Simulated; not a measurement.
**Charge state −1 of V_O in CaZnC2O6 (R-3)**

One charge state (−1) of a vacancy in CaZnC2O6 (R-3), run in a cell of 80 host atoms with 1 O taken out.

Method: plane-wave PAW DFT, PBEsol; relaxation and single points of a defect supercell at fixed charge in a uniform background.

## 1. Starting point

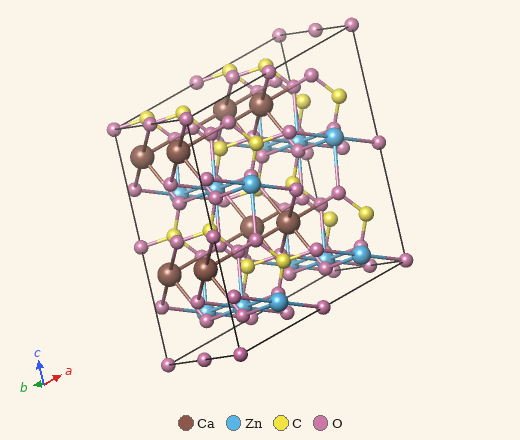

The cell as given, slightly off an axis (calcium brown, zinc blue, carbon yellow, oxygen pink). Bonds to atoms that aren't drawn are left out. Some periodic images of atoms are drawn too.

The cell holds 79 atoms: 8 Ca, 8 Zn, 16 C and 47 O. Its edges and angles: a = 11.991 Å, b = 11.991 Å, c = 11.991 Å, α = 47.3°, β = 47.3°, γ = 47.3°. It derives from CaZnC2O6 (space group R-3). Nearest the centre at fractional (0.482, 0.249, 0.635): C53 at 1.29 Å, Zn12 at 2.10 Å, O77 at 2.23 Å, O48 at 2.23 Å, Ca70 at 2.35 Å, O46 at 2.94 Å, O19 at 2.95 Å, O18 at 2.95 Å. The cell carries charge −1.

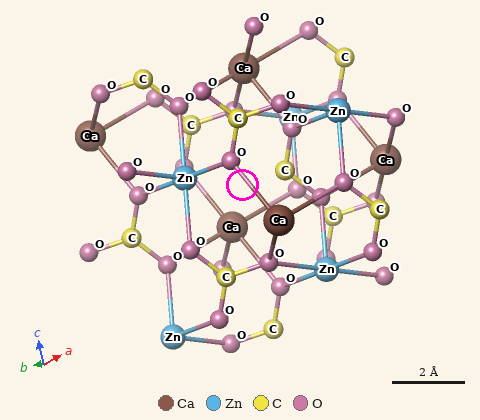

The atoms within 5 Å of the centre. A ring marks the centre wherever it is empty.

Coordinates:

```xyz
79
Lattice="4.8097 2.7769 10.6271 -4.8097 2.7769 10.6271 0.0000 -5.5538 10.6271" Properties=species:S:1:pos:R:3 pbc="T T T"
Ca    0.0000    0.0000    0.0000
Zn    0.0000    0.0000    7.9703
C     0.0000    0.0000   12.0786
C     0.0000    0.0000    3.8620
O     1.6693   -0.3290    6.7419
O    -0.5497    1.6101    6.7419
O    -1.1195   -1.2811    6.7419
O    -1.6693    0.3290    9.1987
O     0.5497   -1.6101    9.1987
O     1.1195    1.2811    9.1987
Ca    0.0000   -2.7769    5.3136
Zn    0.0000   -2.7769   13.2839
C     0.0000   -2.7769   17.3922
C     0.0000   -2.7769    9.1756
O     1.6693   -3.1059   12.0555
O    -0.5497   -1.1668   12.0555
O    -1.1195   -4.0580   12.0555
O    -1.6693   -2.4479   14.5123
O     0.5497   -4.3870   14.5123
Ca   -2.4049    1.3884    5.3136
Zn   -2.4049    1.3884   13.2839
C    -2.4049    1.3884   17.3922
C    -2.4049    1.3884    9.1756
O    -0.7356    1.0595   12.0555
O    -2.9546    2.9986   12.0555
O    -3.5244    0.1073   12.0555
O    -4.0741    1.7174   14.5123
O    -1.8551   -0.2217   14.5123
O    -1.2853    2.6696   14.5123
Ca   -2.4049   -1.3884   10.6271
Zn   -2.4049   -1.3884   18.5974
C    -2.4049   -1.3884   22.7057
C    -2.4049   -1.3884   14.4891
O    -0.7356   -1.7174   17.3690
O    -2.9546    0.2217   17.3690
O    -3.5244   -2.6696   17.3690
O    -4.0741   -1.0595   19.8258
O    -1.8551   -2.9986   19.8258
O    -1.2853   -0.1073   19.8258
Ca    2.4049    1.3884    5.3136
Zn    2.4049    1.3884   13.2839
C     2.4049    1.3884   17.3922
C     2.4049    1.3884    9.1756
O     4.0741    1.0595   12.0555
O     1.8551    2.9986   12.0555
O     1.2853    0.1073   12.0555
O     0.7356    1.7174   14.5123
O     2.9546   -0.2217   14.5123
O     3.5244    2.6696   14.5123
Ca    2.4049   -1.3884   10.6271
Zn    2.4049   -1.3884   18.5974
C     2.4049   -1.3884   22.7057
C     2.4049   -1.3884   14.4891
O     4.0741   -1.7174   17.3690
O     1.8551    0.2217   17.3690
O     1.2853   -2.6696   17.3690
O     0.7356   -1.0595   19.8258
O     2.9546   -2.9986   19.8258
O     3.5244   -0.1073   19.8258
Ca    0.0000    2.7769   10.6271
Zn    0.0000    2.7769   18.5974
C     0.0000    2.7769   22.7057
C     0.0000    2.7769   14.4891
O     1.6693    2.4479   17.3690
O    -0.5497    4.3870   17.3690
O    -1.1195    1.4957   17.3690
O    -1.6693    3.1059   19.8258
O     0.5497    1.1668   19.8258
O     1.1195    4.0580   19.8258
Ca    0.0000    0.0000   15.9407
Zn    0.0000    0.0000   23.9110
C     0.0000    0.0000   28.0193
C     0.0000    0.0000   19.8027
O     1.6693   -0.3290   22.6826
O    -0.5497    1.6101   22.6826
O    -1.1195   -1.2811   22.6826
O    -1.6693    0.3290   25.1394
O     0.5497   -1.6101   25.1394
O     1.1195    1.2811   25.1394
```

The host's dielectric constants go in as inputs: (3.38, 3.38, 2.61) for the electrons alone, (10.54, 10.54, 8.61) with the ions, from a response run on this crystal (DFPT, PBEsol) at that run's own cell.

The cell's shortest repeat is 9.6 Å.

Spin is on, and the cell's moment is fixed at 1 μB.

## 2. Relaxing the atoms, PBEsol

Each atom starts 0.05 Å or so off its site in a random direction. Forces are taken at one point at (¼, ¼, ¼). The cell holds 1 electron more than the neutral one, with a uniform background that keeps it neutral on the whole. The electron count is odd, so at least one spin is unpaired; this run locks the moment at 1 μB.

qm1_M1.relax/input.yaml

```yaml
crystal:
  lattice:
    - [2.40485163, 1.38844172, 5.31355129]
    - [-2.40485163, 1.38844172, 5.31355129]
    - [0.0, -2.77688349, 5.31355127]
  atoms:
    - { symbol: Ca, position: [0.0, 0.0, 0.0] }
    - { symbol: Zn, position: [0.5, 0.5, 0.5] }
    - { symbol: C, position: [0.75772416, 0.75772416, 0.75772416] }
    - { symbol: C, position: [0.24227584, 0.24227584, 0.24227584] }
    - { symbol: O, position: [0.73051136, 0.03638481, 0.50192049] }
    - { symbol: O, position: [0.50192049, 0.73051136, 0.03638481] }
    - { symbol: O, position: [0.03638481, 0.50192049, 0.73051136] }
    - { symbol: O, position: [0.26948864, 0.96361519, 0.49807951] }
    - { symbol: O, position: [0.49807951, 0.26948864, 0.96361519] }
    - { symbol: O, position: [0.96361519, 0.49807951, 0.26948864] }
  supercell: [2, 2, 2]
  defects: [{ vacancy: 19 }]
total_charge: -1
basis:
  ecutwfc: 420
  xc_grid: 2
hamiltonian:
  xc: pbesol
kpoints:
  mp_grid: { grid: [1, 1, 1], shift: [0.25, 0.25, 0.25] }
magnetization:
  spin_polarized: true
  initial_magnetization: 1
  spin_locking: { lock_magnetization: hard }
scf:
  occupations: { method: fixed }
  max_iter: 60
output:
  forces: true
  charged_corrections: { epsilon: [3.38, 3.38, 2.61], static_epsilon: [10.54, 10.54, 8.61] }
relax:
  f_tol: 0.02
  max_steps: 80
  random_displacement: { amplitude: 0.05, seed: 3880 }
checkpoint:
  write: "../qm1_M1.relax.run"
  compress: false
  write_wavefunctions: true
  write_every: 100000
```

Launch:

```sh
$ dft run input.yaml --threads 4 --pin off --max-ram 7536MiB --backend cpu --events-out ev --progress --plain --runs-dir out
```

Numbers of over 12 decimals in the logs are rounded to 6 here.

The log of the run:

```text
[... repeated set-up lines and file paths are left out, and long positions are rounded to six places ...]
Engine: dft, x86_64-unknown-linux-gnu
Pseudopotentials: kind: paw
Pseudopotential: Ca, paw, valence charge 10, recommended cutoff 420 eV (normal), Ca.paw
Pseudopotential: Zn, paw, valence charge 12, recommended cutoff 420 eV (normal), Zn.paw
Pseudopotential: C, paw, valence charge 4, recommended cutoff 420 eV (normal), C.paw
Pseudopotential: O, paw, valence charge 6, recommended cutoff 420 eV (normal), O.paw
Functional definition: PBEsol
  exchange = pbesol_x
  correlation = pbesol_c
Crystal: 79 atoms, lattice volume = 851.613 Å³
Basis set: ecut = 420 eV, 16631 PW (Γ), exchange–correlation on 162×162×162 points (8 copies of the dense FFT grid, shifted against one another)
Bands: 341, of which v1, the nominal top of the filled ones, is band 262 counted from 1 (261 counted from 0)
Symmetry: 1 space group operations
k-points: 1
Non-local potential: Ca, projectors of the file, l = 0: 3, l = 1: 2, l = 2: 2
Non-local potential: Zn, projectors of the file, l = 0: 2, l = 1: 2, l = 2: 3, l = 3: 1
Non-local potential: C, projectors of the file, l = 0: 2, l = 1: 2, l = 2: 1
Non-local potential: O, projectors of the file, l = 0: 2, l = 1: 2, l = 2: 1
PAW form: soft (Blöchl's): semilocal exchange-correlation on the pseudo side does not see the compensation charge
PAW frozen core: Ca, regenerated for the run's functional, and the local potential with it (the file was generated under x = pbe(κ = 0.804, μ = 0.219515), c = pbe(β = 0.066725))
PAW frozen core: Zn, regenerated for the run's functional, and the local potential with it (the file was generated under x = pbe(κ = 0.804, μ = 0.219515), c = pbe(β = 0.066725))
PAW frozen core: C, regenerated for the run's functional, and the local potential with it (the file was generated under x = pbe(κ = 0.804, μ = 0.219515), c = pbe(β = 0.066725))
PAW frozen core: O, regenerated for the run's functional, and the local potential with it (the file was generated under x = pbe(κ = 0.804, μ = 0.219515), c = pbe(β = 0.066725))
PAW one-centre angular grid: Ca, 110 points (default); XC on 64 Gauss nodes
PAW one-centre angular grid: Zn, 590 points (default); XC on 64 Gauss nodes
PAW one-centre angular grid: C, 110 points (default); XC on 64 Gauss nodes
PAW one-centre angular grid: O, 110 points (default); XC on 64 Gauss nodes
Initial density: superposition of atomic densities (chi_scale 0.1, normalization cell, long waves kept (reshape's long-wave potential 0.22 eV rms))
Starting moments: Σ|m| = 1 μB on 79 of 79 sites
Initial wavefunctions: pseudopotential atomic-orbital guess
Functional: x = pbesol(κ = 0.804, μ = 0.123457), c = pbesol(β = 0.046)
SCF iter   1: F=—  HF=-70962.339009 eV  |F-HF|=—  |Δ(HF+E_count)|=         —  Δρ=5.91e-2 (↑5.91e-2 ↓5.71e-2)  dr2=1.30e2  dr2_m=3.30e-1  M=1.000 μB ∫|m|=1.042 μB  β_m=0.30  ethr=3.10e-3  ⟨swp⟩=11.0  Hψ=2050  notcnv=0  defer=154
preconditioner: auto → Resta (q_TF=auto, 2.515 Å⁻¹)  ε∞=4.0  [insulator: Δε(μ)=0.036 eV  Ē_g=16.608 eV  n_scr=218 (ndim 8)  ℏωp=28.7 eV  f_vac=0.000  ε∞_Penn≈4.0]
spin=Collinear: Resta preconditioning applied to the charge; magnetization (m = ρ↑ − ρ↓) channel mixes plain (no charge-response kernel on spin).
SCF iter   2: F=—  HF=-70934.366645 eV  |F-HF|=—  |Δ(HF+E_count)|=    2.80e1  Δρ=3.50e-2 (↑3.47e-2 ↓3.50e-2)  dr2=4.73e1  dr2_m=5.32e-2  M=1.000 μB ∫|m|=1.026 μB  β_m=0.48  ethr=3.10e-3  ⟨swp⟩=7.5  Hψ=1975  notcnv=0  defer=155
SCF iter   3: F=—  HF=-70920.311492 eV  |F-HF|=—  |Δ(HF+E_count)|=    1.41e1  Δρ=1.30e-2 (↑1.30e-2 ↓1.20e-2)  dr2=5.29e0  dr2_m=5.74e-2  M=1.000 μB ∫|m|=1.064 μB  β_m=0.52  ethr=3.10e-3  ⟨swp⟩=7.0  Hψ=1272  notcnv=0  defer=153
SCF iter   4: F=—  HF=-70919.056818 eV  |F-HF|=—  |Δ(HF+E_count)|=    1.25e0  Δρ=5.43e-3 (↑5.43e-3 ↓4.75e-3)  dr2=9.29e-1  dr2_m=1.57e-2  M=1.000 μB ∫|m|=1.086 μB  β_m=0.67  ethr=1.01e-3  ⟨swp⟩=5.5  Hψ=927  notcnv=0  defer=155
SCF iter   5: F=—  HF=-70918.970686 eV  |F-HF|=—  |Δ(HF+E_count)|=   8.61e-2  Δρ=1.84e-3 (↑1.84e-3 ↓1.67e-3)  dr2=9.89e-2  dr2_m=1.48e-3  M=1.000 μB ∫|m|=1.112 μB  β_m=0.76  ethr=1.78e-4  ⟨swp⟩=4.0  Hψ=1163  notcnv=0  defer=156
SCF iter   6: F=—  HF=-70918.992063 eV  |F-HF|=—  |Δ(HF+E_count)|=   2.14e-2  Δρ=1.06e-3 (↑1.06e-3 ↓9.53e-4)  dr2=2.84e-2  dr2_m=4.76e-4  M=1.000 μB ∫|m|=1.123 μB  β_m=0.72  ethr=1.89e-5  ⟨swp⟩=5.5  Hψ=1038  notcnv=0  defer=155
SCF iter   7: F=—  HF=-70918.989769 eV  |F-HF|=—  |Δ(HF+E_count)|=   2.29e-3  Δρ=3.79e-4 (↑3.79e-4 ↓3.71e-4)  dr2=3.71e-3  dr2_m=3.77e-5  M=1.000 μB ∫|m|=1.127 μB  β_m=0.66  ethr=5.44e-6  ⟨swp⟩=5.0  Hψ=1107  notcnv=0  defer=155
SCF iter   8: F=—  HF=-70918.990576 eV  |F-HF|=—  |Δ(HF+E_count)|=   8.07e-4  Δρ=1.48e-4 (↑1.48e-4 ↓1.46e-4)  dr2=5.76e-4  dr2_m=9.09e-6  M=1.000 μB ∫|m|=1.128 μB  β_m=0.77  ethr=7.10e-7  ⟨swp⟩=2.0  Hψ=966  notcnv=0  defer=155
SCF iter   9: F=—  HF=-70918.991083 eV  |F-HF|=—  |Δ(HF+E_count)|=   5.08e-4  Δρ=9.07e-5 (↑9.07e-5 ↓8.98e-5)  dr2=2.23e-4  dr2_m=2.10e-6  M=1.000 μB ∫|m|=1.129 μB  β_m=0.70  ethr=1.10e-7  ⟨swp⟩=2.5  Hψ=1030  notcnv=0  defer=155
SCF iter  10: F=—  HF=-70918.991093 eV  |F-HF|=—  |Δ(HF+E_count)|=   9.55e-6  Δρ=2.36e-5 (↑2.36e-5 ↓1.83e-5)  dr2=1.55e-5  dr2_m=6.23e-7  M=1.000 μB ∫|m|=1.129 μB  β_m=0.70  ethr=4.26e-8  ⟨swp⟩=2.5  Hψ=1011  notcnv=0  defer=155
SCF iter  11: F=—  HF=-70918.991098 eV  |F-HF|=—  |Δ(HF+E_count)|=   4.93e-6  Δρ=1.08e-5 (↑1.08e-5 ↓9.94e-6)  dr2=2.38e-6  dr2_m=1.01e-7  M=1.000 μB ∫|m|=1.130 μB  β_m=0.71  ethr=1.91e-9  ⟨swp⟩=5.5  Hψ=1960  notcnv=0
SCF iter  12: F=-70918.991099 eV  HF=-70918.991099 eV  |F-HF|=2.71e-7  |Δ(HF+E_count)|=   1.42e-6  Δρ=4.10e-6 (↑4.03e-6 ↓4.10e-6)  dr2=4.61e-7  dr2_m=2.60e-8  M=1.000 μB ∫|m|=1.130 μB  ethr=4.56e-10  ⟨swp⟩=3.5  Hψ=1577  notcnv=0
SCF 1 converged in 12 iterations: F = -70918.991099 eV  dr2 = 4.61e-7
  greatest PAW one-centre occupation: 0.996 electrons in one spin orbital (limit 2), on the Ca atom at site 39 (counted from 0), in its partial waves of l = 0
relax step   1: F+E_penalty+E_count = -70918.99109945 eV  Δ(F+E_penalty+E_count) = +0.000e0 eV  max|allowed force component| = 4.539e0 eV/Å  Δτ_max = 0.0000 Å  (12 SCF iters, dr2 threshold 1.00e-5 eV, accepted)
[... the SCF cycles and remarks between the steps are left out from here to the last step ...]
relax step   2: F+E_penalty+E_count = -70920.77387933 eV  Δ(F+E_penalty+E_count) = -1.783e0 eV  max|allowed force component| = 2.254e0 eV/Å  Δτ_max = 0.1944 Å  (7 SCF iters, dr2 threshold 1.00e-4 eV, accepted)
[...]
relax step  13: F+E_penalty+E_count = -70922.72872649 eV  Δ(F+E_penalty+E_count) = -5.567e-2 eV  max|allowed force component| = 1.675e-1 eV/Å  Δτ_max = 0.0476 Å  (10 SCF iters, accepted)
relax step  14: F+E_penalty+E_count = -70922.74133261 eV  Δ(F+E_penalty+E_count) = -1.261e-2 eV  max|allowed force component| = 1.027e-1 eV/Å  Δτ_max = 0.0500 Å  (8 SCF iters, dr2 threshold 1.77e-6 eV, accepted)
relax step  15: F+E_penalty+E_count = -70922.74896159 eV  Δ(F+E_penalty+E_count) = -7.629e-3 eV  max|allowed force component| = 1.028e-1 eV/Å  Δτ_max = 0.0549 Å  (8 SCF iters, dr2 threshold 6.66e-7 eV, accepted)
relax step  16: F+E_penalty+E_count = -70922.63758774 eV  Δ(F+E_penalty+E_count) = +1.114e-1 eV  max|allowed force component| = 3.274e-1 eV/Å  Δτ_max = 0.1125 Å  (9 SCF iters, dr2 threshold 3.97e-6 eV, rejected (line search))
relax step  17: F+E_penalty+E_count = -70922.75477522 eV  Δ(F+E_penalty+E_count) = -5.814e-3 eV  max|allowed force component| = 6.236e-2 eV/Å  Δτ_max = 0.0563 Å  (10 SCF iters, accepted)
relax step  18: F+E_penalty+E_count = -70922.75417869 eV  Δ(F+E_penalty+E_count) = +5.965e-4 eV  max|allowed force component| = 1.178e-1 eV/Å  Δτ_max = 0.0234 Å  (7 SCF iters, dr2 threshold 1.43e-6 eV, rejected (line search))
relax step  19: F+E_penalty+E_count = -70922.75628904 eV  Δ(F+E_penalty+E_count) = -1.514e-3 eV  max|allowed force component| = 2.385e-2 eV/Å  Δτ_max = 0.0114 Å  (8 SCF iters, accepted)
relax step  20: F+E_penalty+E_count = -70922.75639851 eV  Δ(F+E_penalty+E_count) = -1.095e-4 eV  max|allowed force component| = 4.677e-2 eV/Å  Δτ_max = 0.0089 Å  (7 SCF iters, accepted)
SCF iter   1: F=—  HF=-70922.755683 eV  |F-HF|=—  |Δ(HF+E_count)|=         —  Δρ=1.22e-4 (↑1.22e-4 ↓1.18e-4)  dr2=1.67e-4  dr2_m=4.87e-6  M=1.000 μB ∫|m|=1.065 μB  β_m=0.30  ethr=3.32e-7  ⟨swp⟩=5.0  Hψ=1592  notcnv=0  defer=155
SCF iter   2: F=—  HF=-70922.755666 eV  |F-HF|=—  |Δ(HF+E_count)|=   1.64e-5  Δρ=8.61e-5 (↑8.61e-5 ↓8.30e-5)  dr2=7.96e-5  dr2_m=2.64e-6  M=1.000 μB ∫|m|=1.065 μB  β_m=0.62  ethr=3.19e-8  ⟨swp⟩=1.5  Hψ=701  notcnv=0  defer=147
SCF iter   3: F=—  HF=-70922.756569 eV  |F-HF|=—  |Δ(HF+E_count)|=   9.03e-4  Δρ=1.47e-5 (↑1.47e-5 ↓1.41e-5)  dr2=5.22e-6  dr2_m=6.12e-8  M=1.000 μB ∫|m|=1.065 μB  β_m=0.58  ethr=1.52e-8  ⟨swp⟩=2.0  Hψ=1012  notcnv=0  defer=147
SCF iter   4: F=—  HF=-70922.756569 eV  |F-HF|=—  |Δ(HF+E_count)|=   6.05e-7  Δρ=5.29e-6 (↑5.07e-6 ↓5.29e-6)  dr2=7.28e-7  dr2_m=1.13e-8  M=1.000 μB ∫|m|=1.065 μB  β_m=0.79  ethr=9.99e-10  ⟨swp⟩=2.0  Hψ=1012  notcnv=0  defer=147
SCF iter   5: F=-70922.756569 eV  HF=-70922.756569 eV  |F-HF|=4.28e-8  |Δ(HF+E_count)|=   5.55e-8  Δρ=1.85e-6 (↑1.85e-6 ↓1.77e-6)  dr2=9.20e-8  dr2_m=3.10e-10  M=1.000 μB ∫|m|=1.065 μB  ethr=1.91e-11  ⟨swp⟩=2.5  Hψ=2236  notcnv=0
SCF 21 converged in 5 iterations: F = -70922.756569 eV  dr2 = 9.20e-8
relax step  21: F+E_penalty+E_count = -70922.75656869 eV  Δ(F+E_penalty+E_count) = -1.702e-4 eV  max|allowed force component| = 1.321e-2 eV/Å  Δτ_max = 0.0028 Å  (5 SCF iters, accepted)
NSCF: frozen V_eff on 1 k-points
the band table was solved once a step of the walk had ended and its energy, with any forces and stress, was formed, with the checks that follow a solve (2904 applications of the Hamiltonian). They found nothing against the state; [...]
SCF converged after 5 iterations
Magnetization: 1.0000 μB (262.0000 up, 261.0000 down)
Absolute magnetization: 1.0718 μB (∫|ρ↑−ρ↓|, with the PAW one-centre terms)
Spin contamination: 0.0030 ħ² per cell (⟨S²⟩ above its minimum at these occupations)
Per-site moments (μB) at R_I (Å): [(0.000203675, 0.944481), (0.000132658, 0.858102), (4.473562904059381e-5, 0.530564), [... 76 left out ...]
Free energy (F): -70922.756569 eV
Harris-Foulkes:  -70922.756569 eV  (|F-HF|=4.28e-8)
Internal energy: -70922.756569 eV  (E = F + TS)
E sigma→0 (E₀):  -70922.756569 eV
Fermi energy:    8.935554 (↑ 8.935554, ↓ 5.881917) eV
--- Per-component energies (eV) ---
  E_band       = -1953.653731
  E_kinetic    = 12972.041264
  E_local      = -39642.010482  (includes V_loc(G=0)·N_el)
  E_nonlocal   = 8218.149663
  E_hartree    = 14590.319749
  E_xc         = -6329.947990
  E_vxc        = -7087.503079  (∫ρ·V_xc dr)
  E_paw        = -29785.289849  (= ΣΔE_a)
  E_vpaw       = -5595.084524  (= ΣTr[D̂ρ^β])
  E_aug_tail   = 0.113454  (compensation charges beyond the density's cutoff)
  E_ewald      = -30955.457712
  E_core_change = 9.325334  (= ΣΔE_core)
  E_smearing   = -0.000000  (= −TS)
  E_closure    = 0.000000  (closes the sum)
  E_deformation_potential = -14.048855  (in the stress; not in F)
  Σ components = -70922.756569   (vs F -70922.756569, Δ=0.00e0)
--- Forces (eV/Å), atoms counted from 1 ---
  atom   1  Ca    -0.00097933    -0.00071043    -0.00233903
  atom   2  Zn     0.00005510     0.00018913    -0.00005970
  [... 9 atoms left out ...]
  atom  12  Zn     0.00501592     0.00054073     0.00352143
  [... 2 atoms left out ...]
  atom  15  O     -0.00147527    -0.00010916    -0.00050786
  atom  16  O     -0.00026959    -0.00092550    -0.00281699
  [... 1 atom left out ...]
  atom  18  O      0.00229967    -0.00032130     0.00357462
  atom  19  O     -0.00145349     0.00055926     0.00049102
  [... 26 atoms left out ...]
  atom  46  O      0.00184140    -0.00223780     0.00161463
  [... 1 atom left out ...]
  atom  48  O      0.00198368    -0.00491589    -0.00049341
  [... 4 atoms left out ...]
  atom  53  C     -0.00986107     0.01157653    -0.00376733
  [... 16 atoms left out ...]
  atom  70  Ca     0.00114079     0.00067946     0.00322409
  [... 6 atoms left out ...]
  atom  77  O     -0.00446236    -0.00487658    -0.00293739
  [... 2 atoms left out ...]
  max |Σ_I F_I| component: 9.78e-5 eV/Å
--- Charged-cell corrections in eV (Makov–Payne, q = -1.000 e, ε = [10.540, 10.540, 8.610]) ---
  F (periodic)     = -70922.756569  (uncorrected; the corrections below are reported, never added to it)
  E_corr1          = +0.214984  (monopole, q²α_M/2ε̄L, of the cell on which ε is isotropic)
  F Makov-Payne    = -70922.541585  (F + E_corr1; no measured alignment; for a localised charge, not one spread in a band: unchecked)
  no potential alignment in this run, which stands beside a crystal: run the host's input off dft write-host-input, and read the two finished runs by dft place-levels (neither reads a slab, a wire or a sheet, whose cell leaves a vacuum)
--- Band table (eV) ---
  k-point 0 ↑: bands = ["-32.7026", "-32.5911", "-32.5394", "-32.5279", [... 333 left out ...] "15.3743", "15.6191", "15.6430", "15.7251"]
  k-point 0 ↓: bands = ["-32.6989", "-32.5909", "-32.5279", "-32.5215", [... 333 left out ...] "15.4064", "15.6501", "15.6674", "15.7491"]
--- Relaxed structure (21 steps of the walk, 17 accepted, 0 SCFs on fresh bases) ---
  F+E_penalty+E_count = -70922.75656869 eV   max|allowed force component| = 1.321e-2 eV/Å
  atoms:
    - { symbol: Ca, position: [0.006945, 0.001275, -0.006242] }
    - { symbol: Zn, position: [0.252797, 0.242235, 0.248995] }
    [... 9 atoms left out ...]
    - { symbol: Zn, position: [0.333161, 0.231522, 0.714327] }
    [... 2 atoms left out ...]
    - { symbol: O, position: [0.343998, 0.014324, 0.763649] }
    - { symbol: O, position: [0.263010, 0.353910, 0.523259] }
    [... 1 atom left out ...]
    - { symbol: O, position: [0.159851, 0.462612, 0.745587] }
    - { symbol: O, position: [0.252953, 0.125931, 0.989308] }
    [... 26 atoms left out ...]
    - { symbol: O, position: [0.519271, 0.254337, 0.345826] }
    [... 1 atom left out ...]
    - { symbol: O, position: [0.694911, 0.198519, 0.482739] }
    [... 4 atoms left out ...]
    - { symbol: C, position: [0.582056, 0.136335, 0.631656] }
    [... 16 atoms left out ...]
    - { symbol: Ca, position: [0.523166, 0.470782, 0.501678] }
    [... 6 atoms left out ...]
    - { symbol: O, position: [0.654548, 0.983960, 0.734518] }
    [... 2 atoms left out ...]
```

Elapsed: 8.6 min, on 4 threads of Intel Xeon Platinum 8259CL at 2.50GHz (Skylake/Cascade Lake), shared host; peak memory 3.7 GiB; 33 min of CPU time.

(Part 1 of 2 ends here.)

[Logs are printed without paths, hosts, clocks, repeated set-up lines and the standing remarks that a program may print on its own settings, such as how far it seeks lower states.]

[Hosts, paths, dates, database ids (printed as entryN), source tags and the programs' standing remarks are cut or masked in the printed files.]

[A defect's name tells the site on which it was built; relaxed atoms can leave that site.]

[For some hosts the program warned that the k-mesh of the response run may be too coarse for force constants and the static dielectric constant; such warnings are not shown here.]
